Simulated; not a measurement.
**C₃H₆BCl: single points with varied inputs**

Aim: run C₃H₆BCl under a spread of inputs, and see what each costs and gives.

Computed with an electronic-structure code, Gaussian basis. Level: the settings change from run to run.

## Step 1: The molecule

The structure was relaxed beforehand with PBE0-D4 in a triple-zeta def2 set.

11 atoms, charge 0, spin multiplicity 1.

Atoms are counted from 1 here; the program's logs count them from 0.

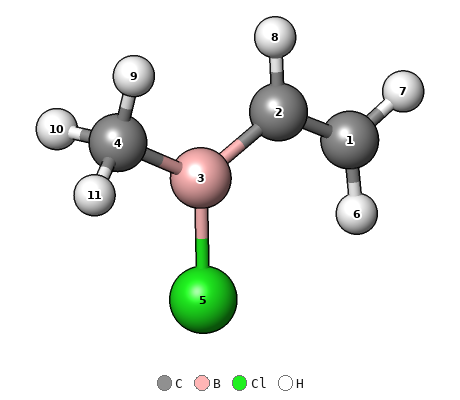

The structure; carbon grey, boron pink, chlorine green, hydrogen white; atoms are numbered from 1 in the order of the file.

## Step 2: r2SCAN50/def2-TZVPP

This run has a point charge of -1.00 e beside it.

Input file in.yaml:

```yaml
crystal:
  periodic: [false, false, false]
  atoms:
    - {symbol: C, position_ang: [-1.419656, 1.030320, 1.191224]}
    - {symbol: C, position_ang: [-0.536668, 0.100475, 0.822921]}
    - {symbol: B, position_ang: [0.254013, 0.118015, -0.506125]}
    - {symbol: C, position_ang: [1.265975, -0.993442, -0.912984]}
    - {symbol: Cl, position_ang: [-0.033506, 1.437392, -1.653085]}
    - {symbol: H, position_ang: [-1.638007, 1.878435, 0.549153]}
    - {symbol: H, position_ang: [-1.951815, 0.983660, 2.136591]}
    - {symbol: H, position_ang: [-0.355735, -0.726282, 1.508976]}
    - {symbol: H, position_ang: [1.654374, -1.549070, -0.056476]}
    - {symbol: H, position_ang: [0.730774, -1.716760, -1.543877]}
    - {symbol: H, position_ang: [2.095550, -0.619643, -1.515716]}
basis:
  gaussian: {orbitals: def2-TZVPP, point_charges: [{charge: -1.00, position_ang: [6.487, 0.199, -0.545]}]}
hamiltonian: {xc: {name: r2SCAN50}}
```

Run with:

```bash
> dft run in.yaml --threads 4 --pin off --events-out ev --progress --plain --max-ram 10444MiB
```

Output:

```text
Functional definition: r2SCAN50
  name "r2SCAN50"
  cite "Bursch, Neugebauer, Ehlert & Grimme, J. Chem. Phys. 156, 134105 (2022) doi:10.1063/5.0086040"
  cite "Furness, Kaplan, Ning, Perdew & Sun, J. Phys. Chem. Lett. 11, 8208 (2020) doi:10.1021/acs.jpclett.0c02405"
  cite "Furness, Kaplan, Ning, Perdew & Sun, J. Phys. Chem. Lett. 11, 9248 (2020) doi:10.1021/acs.jpclett.0c03077"
  parent r2scan
  parameter a = 0.5
  parameter k0 = 0.174
  parameter k1 = 0.065
  parameter a1 = 4.9479
  exchange = (1 - a)*r2scan_x(k0 = k0, k1 = k1, a1 = a1) + a*exact_x
  correlation = r2scan_c
1570 factors; their error is unknown
mean field evaluation 1: about -16400.9176 eV, gradient 4.9e1 eV
mean field evaluation 2: about -16403.3235 eV, gradient 3.6e1 eV
mean field evaluation 4: about -16406.5161 eV, gradient 2.1e0 eV
mean field evaluation 8: about -16406.6102 eV, gradient 5.6e-2 eV
mean field evaluation 16: about -16406.6102 eV, gradient 1.9e-5 eV
mean field -16406.61020606 eV, -602.9318042729 hartree, gradient 1.9e-5 eV, S^2 0.000000; 0 other end points of the search recorded, 0 dependent functions left out
reference -16406.61021314 eV, -602.9318045332 hartree; 23, 23 occupied and 227, 227 virtual orbitals, 1570 factors
Total energy: -16406.61021314 eV, -602.9318045332 hartree
```

It took 3.7 s on 4 threads of Arm Neoverse V2, shared host.

## Step 3: PBE0-DH/x2c-TZVPPall

This run has a grid of angular degree 47, the search for lower states set to full.

Edit in.yaml of step 2 so:

```diff
@@ -15,3 +15,4 @@
 basis:
-  gaussian: {orbitals: def2-TZVPP, point_charges: [{charge: -1.00, position_ang: [6.487, 0.199, -0.545]}]}
-hamiltonian: {xc: {name: r2SCAN50}}
+  gaussian: {orbitals: x2c-TZVPPall, final_grid: {core_spheres: 20, valence_spheres: 16, degree: 47}}
+hamiltonian: {xc: {name: PBE0-DH}}
+scf: {lower_state_search: full}
```

The command is unchanged.

Output, shortened:

```text
Functional definition: PBE0-DH
  name "PBE0-DH"
  cite "Brémond & Adamo, J. Chem. Phys. 135, 024106 (2011) doi:10.1063/1.3604569"
  cite "Perdew, Burke & Ernzerhof, Phys. Rev. Lett. 77, 3865 (1996) doi:10.1103/PhysRevLett.77.3865"
[...]
1475 factors; integrals over basis functions are off by at most 7.5e-4 eV
[...]
mean field -16437.92938335 eV, -604.0827628094 hartree, gradient 9.3e-6 eV, S^2 0.000000; 0 other end points of the search recorded, 0 dependent functions left out
9 core orbitals not correlated: weight in the atoms' cores, before any rotation towards them, 1.000 or more for the frozen orbitals, at most 0.000 for the correlated occupied ones
reference -16437.92940401 eV, -604.0827635688 hartree; 14, 14 occupied and 227, 227 virtual orbitals, 1475 factors
second order -26.29474400 eV of doubles, -0.00000000 eV of singles
Total energy: -16441.21624701 eV, -604.2035528211 hartree
Relativity: scalar
```

Wall time 6.5 s (4 threads of Arm Neoverse V2, shared host); peak memory 0.66 GiB.

## Step 4: r2SCANh/6-31++G**

This run has multiplicity 3, a point charge of 2.00 e beside it, D3(BJ) dispersion.

Edit in.yaml of step 3 so:

```diff
@@ -15,4 +15,5 @@
 basis:
-  gaussian: {orbitals: x2c-TZVPPall, final_grid: {core_spheres: 20, valence_spheres: 16, degree: 47}}
-hamiltonian: {xc: {name: PBE0-DH}}
-scf: {lower_state_search: full}
+  gaussian: {orbitals: "6-31++G**", point_charges: [{charge: 2.00, position_ang: [6.639, 0.267, -0.826]}]}
+magnetization: {spin_polarized: true, initial_magnetization: 2}
+hamiltonian: {xc: {name: r2SCANh}, dispersion: d3bj}
+output: {forces: true}
```

The command is unchanged.

Output, shortened:

```text
Warning: the engine holds no damping parameters fitted to this dispersion correction and functional, so the run takes those fitted to r2scanh beside the three-body term, which d3bj leaves out (hamiltonian.dispersion, under Limitations)
Functional definition: r2SCANh
  name "r2SCANh"
  cite "Bursch, Neugebauer, Ehlert & Grimme, J. Chem. Phys. 156, 134105 (2022) doi:10.1063/5.0086040"
  cite "Furness, Kaplan, Ning, Perdew & Sun, J. Phys. Chem. Lett. 11, 8208 (2020) doi:10.1021/acs.jpclett.0c02405"
  cite "Furness, Kaplan, Ning, Perdew & Sun, J. Phys. Chem. Lett. 11, 9248 (2020) doi:10.1021/acs.jpclett.0c03077"
  parent r2scan
[...]
1211 factors; integrals over basis functions are off by at most 9.1e-4 eV
[...]
mean field -16401.91996426 eV, -602.7594410658 hartree, gradient 8.8e-6 eV, S^2 2.008197; 6 other end points of the search recorded, 0 dependent functions left out
[...]
reference -16401.92001435 eV, -602.7594429066 hartree; 24, 22 occupied and 111, 113 virtual orbitals, 1211 factors
[...]
Atom 0 at    -1.419656     1.030320     1.191224 Å, force    -5.277022     5.302869     2.449751 eV/Å
Atom 1 at    -0.536668     0.100475     0.822921 Å, force     5.247226    -4.826310    -2.749477 eV/Å
Atom 2 at     0.254013     0.118015    -0.506125 Å, force    -0.061635    -0.307743     0.446497 eV/Å
Atom 3 at     1.265975    -0.993442    -0.912984 Å, force    -0.141048    -0.251102    -0.109784 eV/Å
Atom 4 at    -0.033506     1.437392    -1.653085 Å, force    -0.024990     0.242005    -0.034936 eV/Å
Atom 5 at    -1.638007     1.878435     0.549153 Å, force    -0.060675    -0.025842     0.069163 eV/Å
Atom 6 at    -1.951815     0.983660     2.136591 Å, force    -0.042447     0.051385    -0.082564 eV/Å
Atom 7 at    -0.355735    -0.726282     1.508976 Å, force     0.049209    -0.079616    -0.026643 eV/Å
Atom 8 at     1.654374    -1.549070    -0.056476 Å, force     0.000805    -0.126724     0.093586 eV/Å
Atom 9 at     0.730774    -1.716760    -1.543877 Å, force     0.188948    -0.038138    -0.057550 eV/Å
Atom 10 at     2.095550    -0.619643    -1.515716 Å, force     0.477732     0.111096     0.152905 eV/Å
Dipole moment:    -1.080524    -0.061269     0.855516 e Å
```

It took 17 s on 4 threads of Arm Neoverse V2, shared host; peak memory 0.52 GiB.

Largest force 7.872 eV/Å, dipole 6.63 D, ⟨S²⟩ 2.008.

## Step 5: PBE0/aug-cc-pVTZ

Set apart from the defaults: atoms shaken by 0.03 Å, density fitting with def2-universal-jkfit, D3(BJ) with three-body dispersion, relativity set to none.

Input file in.yaml:

```yaml
crystal:
  periodic: [false, false, false]
  atoms:
    - {symbol: C, position_ang: [-1.433435, 1.070149, 1.212836]}
    - {symbol: C, position_ang: [-0.504333, 0.113645, 0.815181]}
    - {symbol: B, position_ang: [0.232359, 0.177478, -0.496577]}
    - {symbol: C, position_ang: [1.270546, -1.000550, -0.931127]}
    - {symbol: Cl, position_ang: [-0.023102, 1.437729, -1.634096]}
    - {symbol: H, position_ang: [-1.635242, 1.805411, 0.497253]}
    - {symbol: H, position_ang: [-1.957701, 1.035926, 2.125610]}
    - {symbol: H, position_ang: [-0.318674, -0.788352, 1.514108]}
    - {symbol: H, position_ang: [1.664393, -1.551248, -0.024297]}
    - {symbol: H, position_ang: [0.730740, -1.679078, -1.492863]}
    - {symbol: H, position_ang: [2.040246, -0.629591, -1.533513]}
basis:
  gaussian: {orbitals: aug-cc-pVTZ, fitting: {mean_field: def2-universal-jkfit}}
hamiltonian: {xc: {name: PBE0}, dispersion: d3bjatm, pseudopotentials: {relativity: none}}
output: {forces: true}
```

Same command.

Output, shortened:

```text
Functional definition: PBE0
  name "PBE0"
  cite "Adamo & Barone, J. Chem. Phys. 110, 6158 (1999) doi:10.1063/1.478522"
  cite "Perdew, Burke & Ernzerhof, Phys. Rev. Lett. 77, 3865 (1996) doi:10.1103/PhysRevLett.77.3865"
  parent pbe
[...]
536 factors; integrals over basis functions are off by at most 9.5e-1 eV
[...]
mean field -16401.09902488 eV, -602.7292721003 hartree, gradient 6.6e-5 eV, S^2 0.000000; 0 other end points of the search recorded, 0 dependent functions left out
[...]
reference -16401.09907773 eV, -602.7292740424 hartree; 23, 23 occupied and 349, 349 virtual orbitals, 536 factors
Total energy: -16401.30717364 eV, -602.7369214261 hartree
Atom 0 at    -1.433435     1.070149     1.212836 Å, force     2.739467    -3.124071    -1.226233 eV/Å
Atom 1 at    -0.504333     0.113645     0.815181 Å, force    -2.156060     0.327800     2.915955 eV/Å
Atom 2 at     0.232359     0.177478    -0.496577 Å, force     1.638958    -2.084973    -0.421675 eV/Å
Atom 3 at     1.270546    -1.000550    -0.931127 Å, force    -0.600595     1.451812     3.473799 eV/Å
Atom 4 at    -0.023102     1.437729    -1.634096 Å, force    -0.255567     1.003622    -0.757661 eV/Å
Atom 5 at    -1.635242     1.805411     0.497253 Å, force    -0.432226     1.393043    -0.683660 eV/Å
Atom 6 at    -1.957701     1.035926     2.125610 Å, force    -0.547754    -0.013604     0.961692 eV/Å
Atom 7 at    -0.318674    -0.788352     1.514108 Å, force    -0.217618     1.601592    -1.067245 eV/Å
Atom 8 at     1.664393    -1.551248    -0.024297 Å, force    -0.288283     0.613284    -1.016132 eV/Å
Atom 9 at     0.730740    -1.679078    -1.492863 Å, force    -1.251854    -1.676702    -1.323241 eV/Å
Atom 10 at     2.040246    -0.629591    -1.533513 Å, force     1.371531     0.508195    -0.855599 eV/Å
Dipole moment:    -0.120586    -0.102134     0.259624 e Å
```

Wall time 4.5 s (4 threads of Arm Neoverse V2, shared host); peak memory 0.71 GiB.

Largest force 4.332 eV/Å, dipole 1.46 D.

## Step 6: r2SCAN50/def2-TZVPP

This run has atoms shaken by 0.08 Å, D4 dispersion, high accuracy.

Input file in.yaml:

```yaml
crystal:
  periodic: [false, false, false]
  atoms:
    - {symbol: C, position_ang: [-1.408297, 1.016146, 1.102998]}
    - {symbol: C, position_ang: [-0.535938, 0.073094, 0.772752]}
    - {symbol: B, position_ang: [0.348250, 0.077125, -0.561708]}
    - {symbol: C, position_ang: [1.398175, -1.034181, -0.991498]}
    - {symbol: Cl, position_ang: [0.133312, 1.365633, -1.709103]}
    - {symbol: H, position_ang: [-1.544693, 1.941055, 0.633704]}
    - {symbol: H, position_ang: [-1.929694, 1.024110, 2.133505]}
    - {symbol: H, position_ang: [-0.348342, -0.724350, 1.374123]}
    - {symbol: H, position_ang: [1.640216, -1.600847, -0.016268]}
    - {symbol: H, position_ang: [0.829778, -1.576946, -1.532569]}
    - {symbol: H, position_ang: [2.040035, -0.590455, -1.523706]}
basis:
  gaussian: {orbitals: def2-TZVPP}
hamiltonian: {xc: {name: r2SCAN50}, dispersion: d4}
accuracy: high
output: {forces: true}
```

The command is unchanged.

Output, shortened:

```text
Functional definition: r2SCAN50
  name "r2SCAN50"
  cite "Bursch, Neugebauer, Ehlert & Grimme, J. Chem. Phys. 156, 134105 (2022) doi:10.1063/5.0086040"
  cite "Furness, Kaplan, Ning, Perdew & Sun, J. Phys. Chem. Lett. 11, 8208 (2020) doi:10.1021/acs.jpclett.0c02405"
  cite "Furness, Kaplan, Ning, Perdew & Sun, J. Phys. Chem. Lett. 11, 9248 (2020) doi:10.1021/acs.jpclett.0c03077"
  parent r2scan
[...]
4334 factors; integrals over basis functions are off by at most 5.7e-8 eV
[...]
mean field -16405.09150442 eV, -602.8759930171 hartree, gradient 4.3e-8 eV, S^2 0.000000; 0 other end points of the search recorded, 0 dependent functions left out
[...]
reference -16405.09150496 eV, -602.8759930369 hartree; 23, 23 occupied and 227, 227 virtual orbitals, 4334 factors
Total energy: -16405.16548807 eV, -602.8787118660 hartree
[...]
Atom 1 at    -0.535938     0.073094     0.772752 Å, force     0.307320     2.122176    -3.078395 eV/Å
Atom 2 at     0.348250     0.077125    -0.561708 Å, force    -0.284441    -0.287756     0.965960 eV/Å
Atom 3 at     1.398175    -1.034181    -0.991498 Å, force    -2.826178     0.843625    10.011490 eV/Å
Atom 4 at     0.133312     1.365633    -1.709103 Å, force    -0.195506     0.536850    -0.302821 eV/Å
Atom 5 at    -1.544693     1.941055     0.633704 Å, force    -0.117862     0.692384    -1.263928 eV/Å
Atom 6 at    -1.929694     1.024110     2.133505 Å, force     0.851476    -0.443595    -1.993158 eV/Å
Atom 7 at    -0.348342    -0.724350     1.374123 Å, force     0.054508    -2.017868     1.856351 eV/Å
Atom 8 at     1.640216    -1.600847    -0.016268 Å, force     0.387934     0.891628    -2.161712 eV/Å
Atom 9 at     0.829778    -1.576946    -1.532569 Å, force    -3.640716    -4.325878    -3.910061 eV/Å
Atom 10 at     2.040035    -0.590455    -1.523706 Å, force     5.639712     2.695678    -3.579591 eV/Å
Dipole moment:    -0.043564    -0.135773     0.246585 e Å
```

It took 24 s on 4 threads of Arm Neoverse V2, shared host; peak memory 1.8 GiB.

Largest force 10.437 eV/Å, dipole 1.37 D.

[end of part 1 of 2]
